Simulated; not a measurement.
# Neighbours in RhCl₃, shell by shell

RhCl₃ in the monoclinic space group C2/m, with a = 5.962 Å, b = 10.327 Å, c = 6.288 Å and β = 106.8°. The picture shows the structure after relaxing cell and atoms with PBEsol.

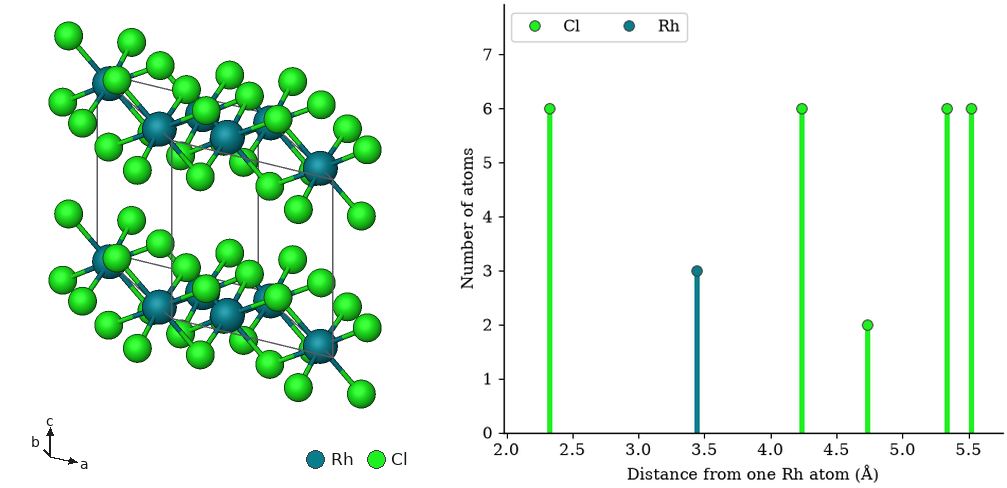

Counting outward from one Rh, the atoms come in shells: 6 Cl at 2.33 Å, 3 Rh at 3.44 Å, 6 Cl at 4.23 Å and 2 Cl at 4.73 Å. These are the distances at which a pair distribution function of the crystal peaks. The nearest other Rh atoms lie 3.44 Å away, 1.48 times as far as the first shell.

| distance (Å) | element | atoms |
| --- | --- | --- |
| 2.327 | Cl | 6 |
| 3.442 | Rh | 3 |
| 4.233 | Cl | 6 |
| 4.729 | Cl | 2 |
| 5.335 | Cl | 6 |
| 5.516 | Cl | 6 |

The run says nothing on whether this crystal structure is the stable one.

Measured cost: 19 s on 8 threads of Arm Neoverse V2, shared host (cell relaxation, PBEsol, RhCl3, 8 atoms, k-mesh 6×6×5, cutoff 420 eV).
